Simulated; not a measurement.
# CH₃BClGa: a spread of methods and bases

How do the results and run time of CH₃BClGa respond when the settings are drawn wide?

Program: an electronic-structure code, Gaussian basis. Level of theory: the settings change from run to run. These are calculated values, not measurements.

## 1. The relaxed structure

An earlier PBE0-D4 in a triple-zeta def2 set relaxation fixed the geometry.

7 atoms, charge 0, spin multiplicity 1.

Atoms are counted from 1 here; the program's logs count them from 0.

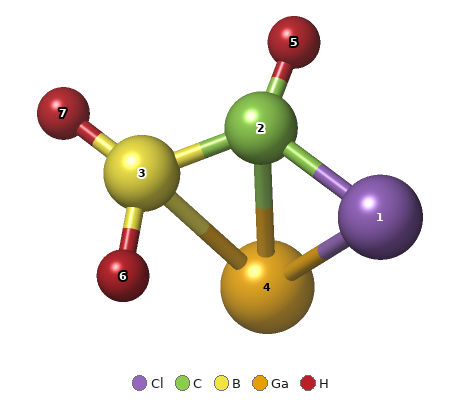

The structure; chlorine purple, carbon green, boron yellow, gallium amber, hydrogen red; atoms are numbered from 1 in the order of the file.

As a file:

| atom | x (Å) | y (Å) | z (Å) |
| --- | --- | --- | --- |
| Cl1 | -1.7357 | -1.0281 | -0.3344 |
| C2 | 0.0053 | -0.7774 | -0.0845 |
| B3 | 0.5165 | 0.3974 | 0.6063 |
| Ga4 | -0.7126 | 1.0989 | -1.3896 |
| H5 | 0.5507 | -1.5884 | -0.5501 |
| H6 | -0.2570 | 1.2552 | 0.9870 |
| H7 | 1.6941 | 0.5743 | 0.7194 |

## 2. RPA/def2-TZVPP

Options: atoms shaken by 0.15 Å, correlated electrons set to outside_noble_gas.

Input file in.yaml:

```yaml
crystal:
  periodic: [false, false, false]
  atoms:
    - {symbol: Cl, position_ang: [-1.538533, -0.967713, -0.444368]}
    - {symbol: C, position_ang: [0.028659, -0.840865, 0.104943]}
    - {symbol: B, position_ang: [0.733058, 0.315004, 0.410825]}
    - {symbol: Ga, position_ang: [-0.256107, 1.437753, -1.442100]}
    - {symbol: H, position_ang: [0.601451, -1.677135, -0.624265]}
    - {symbol: H, position_ang: [-0.435201, 1.361276, 0.899245]}
    - {symbol: H, position_ang: [1.594336, 0.687946, 0.554333]}
basis:
  gaussian: {orbitals: def2-TZVPP}
hamiltonian: {xc: {name: PBE}}
correlation: {method: rpa, electrons: outside_noble_gas}
```

Run with:

```
$ dft run in.yaml --threads 2 --pin off --events-out ev --progress --plain --max-ram 4352MiB
```

Standard output:

```text
Functional definition: PBE
  name "PBE"
  cite "Perdew, Burke & Ernzerhof, Phys. Rev. Lett. 77, 3865 (1996) doi:10.1103/PhysRevLett.77.3865"
  parent pbe
  parameter kappa = 0.804
  parameter beta = 0.06672455060314922
  exchange = pbe_x(kappa = kappa, mu = beta*pi^2/3)
  correlation = pbe_c(beta = beta)
1181 factors; integrals over basis functions are off by at most 1.3e-3 eV
mean field evaluation 1: about -66625.6348 eV, gradient 8.7e1 eV
mean field evaluation 2: about -66625.6293 eV, gradient 8.7e1 eV
mean field evaluation 4: about -66640.8319 eV, gradient 2.8e1 eV
mean field evaluation 8: about -66644.9296 eV, gradient 1.9e0 eV
mean field evaluation 16: about -66644.9376 eV, gradient 2.7e-3 eV
mean field evaluation 32: about -66618.0776 eV, gradient 7.1e1 eV
mean field -66644.93761828 eV, -2449.1562839107 hartree, gradient 5.0e-6 eV, S^2 0.000000; 1 other end points of the search recorded, 0 dependent functions left out
21 core orbitals not correlated, not the lowest: weight in the atoms' cores, before any rotation towards them, 0.994 or more for the frozen orbitals, at most 0.006 for the correlated occupied ones
reference -66582.71465186 eV, -2446.8696320707 hartree; 10, 10 occupied and 163, 163 virtual orbitals, 1181 factors
Total energy: -66607.84494824 eV, -2447.7931534288 hartree
```

Wall time 6.5 s (2 threads of Arm Neoverse V2, shared host); peak memory 0.42 GiB.

## 3. B3LYP/pcseg-2

Options: finite nuclei, D3(BJ) dispersion.

Input file in.yaml:

```yaml
crystal:
  periodic: [false, false, false]
  atoms:
    - {symbol: Cl, position_ang: [-1.735681, -1.028125, -0.334386]}
    - {symbol: C, position_ang: [0.005301, -0.777394, -0.084476]}
    - {symbol: B, position_ang: [0.516529, 0.397397, 0.606316]}
    - {symbol: Ga, position_ang: [-0.712605, 1.098940, -1.389581]}
    - {symbol: H, position_ang: [0.550667, -1.588401, -0.550111]}
    - {symbol: H, position_ang: [-0.256950, 1.255239, 0.986988]}
    - {symbol: H, position_ang: [1.694139, 0.574342, 0.719449]}
basis:
  gaussian: {orbitals: pcseg-2, nuclear_model: gaussian}
hamiltonian: {xc: {name: B3LYP}, dispersion: d3bj}
output: {forces: true}
```

The command is unchanged.

Standard output, cut to the lines that bear on the results:

```text
Functional definition: B3LYP
  name "B3LYP"
  cite "Stephens, Devlin, Chabalowski & Frisch, J. Phys. Chem. 98, 11623 (1994) doi:10.1021/j100096a001"
  cite "Becke, Phys. Rev. A 38, 3098 (1988) doi:10.1103/PhysRevA.38.3098"
  cite "Lee, Yang & Parr, Phys. Rev. B 37, 785 (1988) doi:10.1103/PhysRevB.37.785"
  cite "Vosko, Wilk & Nusair, Can. J. Phys. 58, 1200 (1980) doi:10.1139/p80-159"
[...]
1164 factors; their error is unknown
[...]
mean field -66666.66268216 eV, -2449.9546652824 hartree, gradient 3.6e-5 eV, S^2 0.000000; 0 other end points of the search recorded, 0 dependent functions left out
[...]
reference -66666.66294351 eV, -2449.9546748868 hartree; 31, 31 occupied and 148, 148 virtual orbitals, 1164 factors
Total energy: -66666.99509216 eV, -2449.9668811246 hartree
Atom 0 at    -1.735681    -1.028125    -0.334386 Å, force    -0.490427    -0.229570     0.017351 eV/Å
Atom 1 at     0.005301    -0.777394    -0.084476 Å, force     0.506120    -0.067879     0.119080 eV/Å
Atom 2 at     0.516529     0.397397     0.606316 Å, force     0.109229    -0.009408     0.181798 eV/Å
Atom 3 at    -0.712605     1.098940    -1.389581 Å, force    -0.069946     0.321696    -0.348158 eV/Å
Atom 4 at     0.550667    -1.588401    -0.550111 Å, force    -0.045525     0.092884     0.051366 eV/Å
Atom 5 at    -0.256950     1.255239     0.986988 Å, force     0.112814    -0.096540    -0.014659 eV/Å
Atom 6 at     1.694139     0.574342     0.719449 Å, force    -0.122265    -0.011184    -0.006778 eV/Å
Dipole moment:    -0.068103     0.091545    -0.366864 e Å
```

It took 4.9 s on 2 threads of Arm Neoverse V2, shared host; peak memory 0.44 GiB.

Largest force 0.542 eV/Å, dipole 1.85 D.

## 4. r2SCAN/aug-cc-pVDZ

This run has density fitting with def2-universal-jkfit.

in.yaml: that of step 3 with these lines changed.

```diff
@@ -11,4 +11,4 @@
 basis:
-  gaussian: {orbitals: pcseg-2, nuclear_model: gaussian}
-hamiltonian: {xc: {name: B3LYP}, dispersion: d3bj}
+  gaussian: {orbitals: aug-cc-pVDZ, fitting: {mean_field: def2-universal-jkfit}}
+hamiltonian: {xc: {name: r2SCAN}}
 output: {forces: true}
```

Same command.

Standard output, cut to the lines that bear on the results:

```text
Functional definition: r2SCAN
  name "r2SCAN"
  cite "Furness, Kaplan, Ning, Perdew & Sun, J. Phys. Chem. Lett. 11, 8208 (2020) doi:10.1021/acs.jpclett.0c02405"
  cite "Furness, Kaplan, Ning, Perdew & Sun, J. Phys. Chem. Lett. 11, 9248 (2020) doi:10.1021/acs.jpclett.0c03077"
  parent r2scan
[...]
598 factors; integrals over basis functions are off by at most 2.5e-1 eV
[...]
mean field -66659.40046213 eV, -2449.6877836187 hartree, gradient 1.9e-5 eV, S^2 0.000000; 0 other end points of the search recorded, 0 dependent functions left out
[...]
reference -66659.40049118 eV, -2449.6877846863 hartree; 31, 31 occupied and 105, 105 virtual orbitals, 598 factors
Total energy: -66659.40049118 eV, -2449.6877846863 hartree
Atom 0 at    -1.735681    -1.028125    -0.334386 Å, force    -0.650670    -0.157252    -0.072125 eV/Å
Atom 1 at     0.005301    -0.777394    -0.084476 Å, force     0.413681    -0.055826     0.129180 eV/Å
Atom 2 at     0.516529     0.397397     0.606316 Å, force     0.025835     0.208707     0.074735 eV/Å
Atom 3 at    -0.712605     1.098940    -1.389581 Å, force     0.018306     0.121530    -0.049177 eV/Å
Atom 4 at     0.550667    -1.588401    -0.550111 Å, force     0.124876    -0.237238    -0.149455 eV/Å
Atom 5 at    -0.256950     1.255239     0.986988 Å, force    -0.111716     0.114937     0.054987 eV/Å
Atom 6 at     1.694139     0.574342     0.719449 Å, force     0.179688     0.005141     0.011855 eV/Å
Dipole moment:    -0.058009     0.050440    -0.321626 e Å
```

It took 5.5 s on 2 threads of Arm Neoverse V2, shared host.

Largest force 0.673 eV/Å, dipole 1.59 D.

## 5. r2SCAN/aug-cc-pVDZ

Set apart from the defaults: density fitting with cc-pVTZ-jkfit, a grid of angular degree 47, the search for lower states set to light.

in.yaml: that of step 4 with these lines changed.

```diff
@@ -11,4 +11,5 @@
 basis:
-  gaussian: {orbitals: aug-cc-pVDZ, fitting: {mean_field: def2-universal-jkfit}}
+  gaussian: {orbitals: aug-cc-pVDZ, fitting: {mean_field: cc-pVTZ-jkfit}, final_grid: {core_spheres: 20, valence_spheres: 16, degree: 47}}
 hamiltonian: {xc: {name: r2SCAN}}
+scf: {lower_state_search: light}
 output: {forces: true}
```

Launched as before.

Standard output, cut to the lines that bear on the results:

```text
Functional definition: r2SCAN
  name "r2SCAN"
  cite "Furness, Kaplan, Ning, Perdew & Sun, J. Phys. Chem. Lett. 11, 8208 (2020) doi:10.1021/acs.jpclett.0c02405"
  cite "Furness, Kaplan, Ning, Perdew & Sun, J. Phys. Chem. Lett. 11, 9248 (2020) doi:10.1021/acs.jpclett.0c03077"
  parent r2scan
[...]
576 factors; integrals over basis functions are off by at most 3.0e-1 eV
[...]
mean field -66659.40113791 eV, -2449.6878084532 hartree, gradient 1.9e-5 eV, S^2 0.000000; 0 other end points of the search recorded, 0 dependent functions left out
[...]
reference -66659.40116693 eV, -2449.6878095198 hartree; 31, 31 occupied and 105, 105 virtual orbitals, 576 factors
Total energy: -66659.40116693 eV, -2449.6878095198 hartree
Atom 0 at    -1.735681    -1.028125    -0.334386 Å, force    -0.650133    -0.157285    -0.072044 eV/Å
Atom 1 at     0.005301    -0.777394    -0.084476 Å, force     0.413780    -0.055076     0.128786 eV/Å
Atom 2 at     0.516529     0.397397     0.606316 Å, force     0.025644     0.208930     0.074955 eV/Å
Atom 3 at    -0.712605     1.098940    -1.389581 Å, force     0.018162     0.121237    -0.049310 eV/Å
Atom 4 at     0.550667    -1.588401    -0.550111 Å, force     0.124570    -0.237010    -0.149154 eV/Å
Atom 5 at    -0.256950     1.255239     0.986988 Å, force    -0.110822     0.114320     0.054882 eV/Å
Atom 6 at     1.694139     0.574342     0.719449 Å, force     0.178799     0.004884     0.011884 eV/Å
Dipole moment:    -0.057984     0.050520    -0.321657 e Å
```

Wall time 6.5 s (2 threads of Arm Neoverse V2, shared host).

Largest force 0.673 eV/Å, dipole 1.59 D.

## 6. BHLYP/STO-3G

Set apart from the defaults: multiplicity 3, restricted open-shell orbitals, high accuracy.

in.yaml: that of step 5 with these lines changed.

```diff
@@ -11,5 +11,6 @@
 basis:
-  gaussian: {orbitals: aug-cc-pVDZ, fitting: {mean_field: cc-pVTZ-jkfit}, final_grid: {core_spheres: 20, valence_spheres: 16, degree: 47}}
-hamiltonian: {xc: {name: r2SCAN}}
-scf: {lower_state_search: light}
+  gaussian: {orbitals: STO-3G}
+magnetization: {spin_polarized: false, initial_magnetization: 2}
+hamiltonian: {xc: {name: BHLYP}}
+accuracy: high
 output: {forces: true}
```

Same command.

Standard output, cut to the lines that bear on the results:

```text
Functional definition: BHLYP
  name "BHLYP"
  cite "Becke, J. Chem. Phys. 98, 1372 (1993) doi:10.1063/1.464304"
  cite "Becke, Phys. Rev. A 38, 3098 (1988) doi:10.1103/PhysRevA.38.3098"
  cite "Lee, Yang & Parr, Phys. Rev. B 37, 785 (1988) doi:10.1103/PhysRevB.37.785"
[...]
707 factors; integrals over basis functions are off by at most 8.3e-9 eV
[...]
mean field -65888.65146193 eV, -2421.3632802937 hartree, gradient 4.0e-8 eV, S^2 2.000000; 12 other end points of the search recorded, 0 dependent functions left out
[...]
reference -65888.65148409 eV, -2421.3632811081 hartree; 32, 30 occupied and 8, 10 virtual orbitals, 707 factors
Total energy: -65888.65148409 eV, -2421.3632811081 hartree
Atom 0 at    -1.735681    -1.028125    -0.334386 Å, force    -2.176889    -0.022826    -0.199060 eV/Å
Atom 1 at     0.005301    -0.777394    -0.084476 Å, force     1.652148     1.496493    -0.546401 eV/Å
Atom 2 at     0.516529     0.397397     0.606316 Å, force     0.097097     1.714836     0.889598 eV/Å
Atom 3 at    -0.712605     1.098940    -1.389581 Å, force     0.300760    -1.277395    -0.231620 eV/Å
Atom 4 at     0.550667    -1.588401    -0.550111 Å, force     0.214391    -0.316045    -0.117830 eV/Å
Atom 5 at    -0.256950     1.255239     0.986988 Å, force     1.039976    -1.369937     0.473312 eV/Å
Atom 6 at     1.694139     0.574342     0.719449 Å, force    -1.127483    -0.225126    -0.267999 eV/Å
Dipole moment:     0.038546    -0.197530    -0.130558 e Å
```

It took 23 s on 2 threads of Arm Neoverse V2, shared host.

Largest force 2.295 eV/Å, dipole 1.15 D.

[end of part 1 of 2]
